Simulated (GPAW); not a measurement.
## How Zn2CdN2 absorbs and reflects light

Aim: the dielectric function of Zn2CdN2, and the optical constants that follow from it.

Program: GPAW 26.7.0. Level of theory: DFT, LDA, plane-wave PAW (GPAW data sets), scalar-relativistic, RPA, optical limit. Results are calculated unless marked as measured.

**1. The structure**

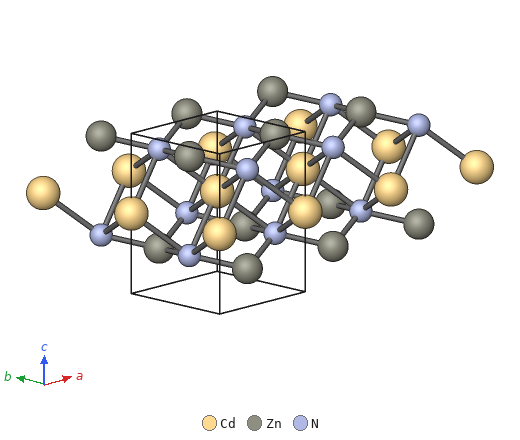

The cell as given, from a free direction (cadmium orange, zinc grey, nitrogen light blue). 3×2×1 cells are drawn. Some periodic images of atoms are drawn too.

As a file:

```cif
data_structure
_symmetry_space_group_name_H-M 'P 1'
_symmetry_Int_Tables_number 1
_cell_length_a 3.4685
_cell_length_b 3.4685
_cell_length_c 6.1113
_cell_angle_alpha 90.000
_cell_angle_beta 90.000
_cell_angle_gamma 120.000
_cell_volume 63.67
loop_
_atom_site_label
_atom_site_type_symbol
_atom_site_fract_x
_atom_site_fract_y
_atom_site_fract_z
_atom_site_occupancy
Cd1 Cd 0.00000 0.00000 0.50000 1
Zn2 Zn 0.33333 0.66667 0.85187 1
Zn3 Zn 0.66667 0.33333 0.14813 1
N4 N 0.33333 0.66667 0.23394 1
N5 N 0.66667 0.33333 0.76606 1
```

**2. Ground state**

The self-consistent density comes first; it also tells whether there is a gap, which decides the occupations and the need for a Drude term.

This step: DFT, LDA, plane-wave PAW (GPAW data sets), scalar-relativistic, ground state (GPAW 26.7.0).

gs.py

```python
from ase import Atoms
from ase.dft.bandgap import bandgap
from gpaw import GPAW, PW, FermiDirac

atoms = Atoms(['Cd', 'Zn', 'Zn', 'N', 'N'],
              cell=[[3.46846907, 0.00000000, 0.00000000],
                    [-1.73423454, 3.00378233, 0.00000000],
                    [0.00000000, 0.00000000, 6.11130102]],
              scaled_positions=[[0.00000000, 0.00000000, 0.50000000],
                                [0.33333333, 0.66666667, 0.85187000],
                                [0.66666667, 0.33333333, 0.14813000],
                                [0.33333333, 0.66666667, 0.23393700],
                                [0.66666667, 0.33333333, 0.76606300]],
              pbc=[True, True, True])
atoms.calc = GPAW(mode=PW(500), xc='LDA', kpts={'size': (7, 7, 4), 'gamma': True},
                  occupations=FermiDirac(0.05), maxiter=150, txt='gs.txt')
print('energy (eV)', atoms.get_potential_energy())
print('Fermi level (eV)', atoms.calc.get_fermi_level())
print('valence electrons', atoms.calc.get_number_of_electrons())
print('gap (eV)', bandgap(atoms.calc, output=None)[0])
print('direct gap (eV)', bandgap(atoms.calc, direct=True, output=None)[0])
atoms.calc.write('gs.gpw')
```

The run is started by

```bash
OMP_NUM_THREADS=1 python gs.py
```

Numbers of over 12 decimals in the logs are rounded to 6 here.

Output:

```text
__  _  _
 | _ |_)|_||  |
 |__||  | ||/\| - 26.7.0

Versions:
  Python: 3.12.14
  ASE:    3.29.0
  Numpy:  2.5.5
  Scipy:  1.18.1
  Libxc:  7.0.0

Input parameters:
  mode=PW(ecut=500.0),
  kpts=MonkhorstPack(size=(7, 7, 4), gamma=True),
  maxiter=150,
  occupations=Occupations(name='fermi-dirac', width=0.05, fixmagmom=False),
  xc=XC(name='LDA')

Diagonalizing LCAO Hamiltonian
Converting LCAO to pw mode

         Zn
            N

       CdN

            Zn

Atoms  # Å, Bohr magnetons
|   | symbol |         x |        y |        z |    initial magnetic moments |
| 0 |     Cd |  0.000000 | 0.000000 | 3.055651 | ( 0.0000,  0.0000,  0.0000) |
| 1 |     Zn | -0.000000 | 2.002522 | 5.206034 | ( 0.0000,  0.0000,  0.0000) |
| 2 |     Zn |  1.734235 | 1.001261 | 0.905267 | ( 0.0000,  0.0000,  0.0000) |
| 3 |      N | -0.000000 | 2.002522 | 1.429659 | ( 0.0000,  0.0000,  0.0000) |
| 4 |      N |  1.734235 | 1.001261 | 4.681642 | ( 0.0000,  0.0000,  0.0000) |

Unit cell  # Å
| periodic |         x |        y |        z |  lengths |     angles |
|      yes |  3.468469 | 0.000000 | 0.000000 | 3.468469 |  90.000000 |
|      yes | -1.734235 | 3.003782 | 0.000000 | 3.468469 |  90.000000 |
|      yes |  0.000000 | 0.000000 | 6.111301 | 6.111301 | 120.000000 |

Number of symmetries: 4
Symmetry operations  # r_c * U_cc + t_c -> r_c
|   | kind |            matrix            |
| 0 |  σ   |  1, 1, 0,  0,-1, 0,  0, 0, 1 |
| 1 |  E   |  1, 0, 0,  0, 1, 0,  0, 0, 1 |
| 2 |  i   | -1, 0, 0,  0,-1, 0,  0, 0,-1 |
| 3 |  C2  | -1,-1, 0,  0, 1, 0,  0, 0,-1 |

BZ-sampling:
  Number of BZ points: 196
  Number of IBZ points: 60

  Monkhorst-Pack size: [7, 7, 4]
  Monkhorst-Pack shift: [0.0, 0.0, 0.125]

K-points  # in reciprocal-cell coordinates
|     |                                coordinates |     weight |
|   0 | (  0.00000000,   0.00000000,   0.00000000) | 0.00510204 |
|   1 | (  0.00000000,   0.00000000,   0.25000000) | 0.01020408 |
|   2 | (  0.00000000,   0.00000000,   0.50000000) | 0.00510204 |
|   3 | (  0.14285714,  -0.28571429,   0.00000000) | 0.01020408 |
|   4 | (  0.14285714,  -0.28571429,   0.25000000) | 0.02040816 |
|   5 | (  0.14285714,  -0.28571429,   0.50000000) | 0.01020408 |
|   6 | (  0.14285714,  -0.14285714,  -0.25000000) | 0.02040816 |
|   7 | (  0.14285714,  -0.14285714,   0.00000000) | 0.02040816 |
|   8 | (  0.14285714,  -0.14285714,   0.25000000) | 0.02040816 |
|   9 | (  0.14285714,  -0.14285714,   0.50000000) | 0.02040816 |
| ... |                                            |            |
|  59 | (  0.42857143,   0.42857143,   0.50000000) | 0.02040816 |

Plane wave coefficients: 1642
Cutoff: 500.0 eV

Spin-components: 1 (collinear spins)
Bands:           32
Projectors:      28
Spin-degeneracy: 2
Datatype:        complex128

Parallelization:
  kpt:    1
  domain: 1
  band:   1

Density:
  Valence electrons: 46.0
  Components: 1
  Grid points: [18 18 32]
  Charge: 0.0  # |e|

Potential:
  Grid points: [18 18 32]

species:
  Cd:
    name:    Cadmium
    id:
    Z:       48.0
    valence: 12
    core:    36
    charge:  0.0  # [|e|]
    compensation charges:
      type: gauss
      rc: 0.38  # [Å]
      lmax: 2
    cutoffs:
      filter: 2.12  # [Å]
      core: 2.62  # [Å]
    projectors
    | kind |    occ | energy [eV] | rcut [Å] |
    |   5s |  2.000 |      -5.950 |    1.191 |
    |   5p |  0.000 |      -1.328 |    1.228 |
    |   4d | 10.000 |     -11.904 |    1.164 |
    |    s |        |      21.261 |    1.191 |
    |    p |        |      25.883 |    1.228 |
    |    d |        |      15.307 |    1.164 |

    Using partial waves for Cd as LCAO basis

  Zn:
    name:    Zinc
    id:
    Z:       30.0
    valence: 12
    core:    18
    charge:  0.0  # [|e|]
    compensation charges:
      type: gauss
      rc: 0.37  # [Å]
      lmax: 2
    cutoffs:
      filter: 2.14  # [Å]
      core: 2.28  # [Å]
    projectors
    | kind |    occ | energy [eV] | rcut [Å] |
    |   4s |  2.000 |      -6.218 |    1.286 |
    |   4p |  0.000 |      -1.230 |    1.270 |
    |   3d | 10.000 |     -10.426 |    1.180 |
    |    s |        |      20.994 |    1.286 |
    |    p |        |      25.981 |    1.270 |
    |    d |        |      16.786 |    1.180 |

    Using partial waves for Zn as LCAO basis

  N:
    name:    Nitrogen
    id:
    Z:       7.0
    valence: 5
    core:    2
    charge:  0.0  # [|e|]
    compensation charges:
      type: gauss
      rc: 0.18  # [Å]
      lmax: 2
    cutoffs:
      filter: 1.11  # [Å]
      core: 0.96  # [Å]
    projectors
    | kind |    occ | energy [eV] | rcut [Å] |
    |   2s |  2.000 |     -18.420 |    0.603 |
    |   2p |  3.000 |      -7.237 |    0.529 |
    |    s |        |       8.791 |    0.603 |
    |    p |        |      19.974 |    0.529 |
    |    d |        |       0.000 |    0.577 |

    Using partial waves for N as LCAO basis

Reference energy: -252553.518947  # eV

eigensolver:
  PPCG
  Converge bands: occupied
  niter=2

density mixing:
  MSR1-Mixer
  Pratt-step length: 0.05
  Maximum mixing coefficient: 0.75
  Old densities: 10
  SVD Regularization: 0.005
  Good broyden scale: 1.0
  Trust region scale: 1.0
  Backstep threshold: 4.0
  History deletion threshold: 6.0
  Fourier metric: weight=20.0, sigma=0.015

occupation numbers:
  Fermi-Dirac:
    width: 0.0500  # eV

poisson solver:
  ecut: 4000.0  # eV

xc functional:
  name: None

convergence criteria:
- Maximum [total energy] change in last 3 cyles: 0.0005 eV / valence electron
- Maximum integral of absolute [dens]ity change: 0.0001 electrons / valence electron
- Maximum integral of absolute [eigenst]ate change: 4e-08 eV^2 / valence electron
maximum number of iterations: 150

SCF iterations
|iter     |      energy | eigst |  dens |
|iter:   1||  -24.991340 | +0.18 |       |
|iter:   2||  -23.925637 | -1.52 | -1.01 |
|iter:   3||  -21.583942 | -1.00 | -1.08 |
|iter:   4||  -21.532649 | -2.53 | -1.62 |
|iter:   5||  -21.514356 | -3.26 | -1.87 |
|iter:   6||  -21.513263c| -3.82 | -2.74 |
|iter:   7||  -21.513306c| -5.24 | -3.23 |
|iter:   8||  -21.513319c| -5.66 | -3.59 |
|iter:   9||  -21.513319c| -6.88 | -4.17c|
|iter:  10||  -21.513319c| -7.46c| -4.86c|

Converged in 10 steps
SCF loop duration: 44.200 s (4.420 s/step)
Energy contributions relative to reference atoms: (reference = -252553.518947)

Energy contributions:
  Kinetic:          18.750022
  Coulomb:         -12.107904
  Zero:             -0.200591
  External:          0.000000
  Xc:              -27.954134
  Entropy:          -0.001424
  Spinorbit:         0.000000
  ----------------------------
  Free energy:     -21.514031
  Extrapolated:    -21.513319

dipole moment: (-5.702629, -9.877244, -0.000014)  # |e|*Ang

Fermi level: 6.476
Eigenvalues  # (at kpt = [0.000, 0.000, 0.000])
| band index |      eig [eV] | occ [0-2] |
|          0 |        -8.374 |     2.000 |
|        ... |               |           |
|         16 |         0.536 |     2.000 |
|         17 |         0.632 |     2.000 |
|         18 |         5.164 |     2.000 |
|         19 |         5.787 |     2.000 |
|         20 |         5.982 |     2.000 |
|         21 |         5.982 |     2.000 |
|         22 |         6.200 |     1.992 |
|         23 |         6.200 |     1.992 |
|         24 |         8.498 |     0.000 |
|         25 |        11.939 |     0.000 |
|         26 |        14.721 |     0.000 |
|         27 |        14.721 |     0.000 |
|         28 |        15.284 |     0.000 |
|         29 |        16.175 |     0.000 |
|         30 |        16.175 |     0.000 |
|         31 |        17.120 |     0.000 |

No gap
No difference between direct/indirect transitions

--- standard output ---
energy (eV) -21.513319
Fermi level (eV) 6.475978
valence electrons 46.0
gap (eV) 0.0
direct gap (eV) 0.0
```

Run time: 49 s. Hardware: 1 thread of Arm Neoverse V2, shared host; peak memory 0.22 GiB.

Read-outs, printed or worked out from the files:

```
energy       : -21.51 eV
Fermi energy : 6.476 eV
electrons    : 46
```

There are states at the Fermi level within the smearing, so the occupations stay smeared and the carriers get a Drude term.

**3. Bands for the response**

At the fixed density, many empty bands are solved on the mesh of the response, since the spectrum sums over them.

This step: DFT, LDA, plane-wave PAW (GPAW data sets), scalar-relativistic, bands at fixed density (GPAW 26.7.0).

nscf.py

```python
from ase.dft.bandgap import bandgap
from gpaw import GPAW, FermiDirac

calc = GPAW('gs.gpw').fixed_density(kpts={'size': (12, 12, 6), 'gamma': True}, nbands=52, convergence={'bands': 46},
                                    occupations=FermiDirac(0.05), txt='nscf.txt')
print('gap (eV)', bandgap(calc, output=None)[0])
print('direct gap (eV)', bandgap(calc, direct=True, output=None)[0])
print('top band over the Fermi level (eV)', min(calc.get_eigenvalues(kpt=k)[45] for k in range(len(calc.get_ibz_k_points()))) - calc.get_fermi_level())
calc.write('full.gpw', mode='all')
```

The run is started by

```bash
OMP_NUM_THREADS=1 python nscf.py
```

Output:

```text
Diagonalizing LCAO Hamiltonian
Converting LCAO to pw mode
convergence criteria:
- Maximum integral of absolute [eigenst]ate change: 4e-08 eV^2 / valence electron
maximum number of iterations: 150

SCF iterations
|iter     |      energy | eigst |  dens |
|iter:   1||             | +2.71 |       |
|iter:   2||             | +1.99 |       |
|iter:   3||             | +1.50 |       |
|iter:   4||             | +0.68 |       |
|iter:   5||             | +0.14 |       |
|iter:   6||             | -0.61 |       |
|iter:   7||             | -1.13 |       |
|iter:   8||             | -1.78 |       |
|iter:   9||             | -2.30 |       |
|iter:  10||             | -2.92 |       |
|iter:  11||             | -3.46 |       |
|iter:  12||             | -4.07 |       |
|iter:  13||             | -4.63 |       |
|iter:  14||             | -5.23 |       |
|iter:  15||             | -5.77 |       |
|iter:  16||             | -6.35 |       |
|iter:  17||             | -6.91 |       |
|iter:  18||             | -7.48c|       |
SCF steps: 18
  __  _  _
 | _ |_)|_||  |
 |__||  | ||/\| - 26.7.0

Versions:
  Python: 3.12.14
  ASE:    3.29.0
  Numpy:  2.5.5
  Scipy:  1.18.1
  Libxc:  7.0.0

Input parameters:
  mode=PW(ecut=500.0),
  convergence={'bands': 46},
  gpts=array([18, 18, 32]),
  kpts=MonkhorstPack(size=(12, 12, 6), gamma=True),
  maxiter=150,
  nbands=52,
  occupations=Occupations(name='fermi-dirac', width=0.05, fixmagmom=False),
  parallel={},
  xc=XC(name='LDA')

--- standard output ---
gap (eV) 0.0
direct gap (eV) 0.0
top band over the Fermi level (eV) 21.687345
```

Wall time 8.7 min (1 thread); peak memory 0.61 GiB.

(Continued in part 2 of 2.)

[Machine, clock and banner lines and Python warnings are left out of the logs.]

[Logs are printed without paths, hosts, clocks, repeated set-up lines and the standing remarks that a program may print on its own settings, such as how far it seeks lower states.]

[Hosts, paths, dates, database ids (printed as entryN), source tags and the programs' standing remarks are cut or masked in the printed files.]
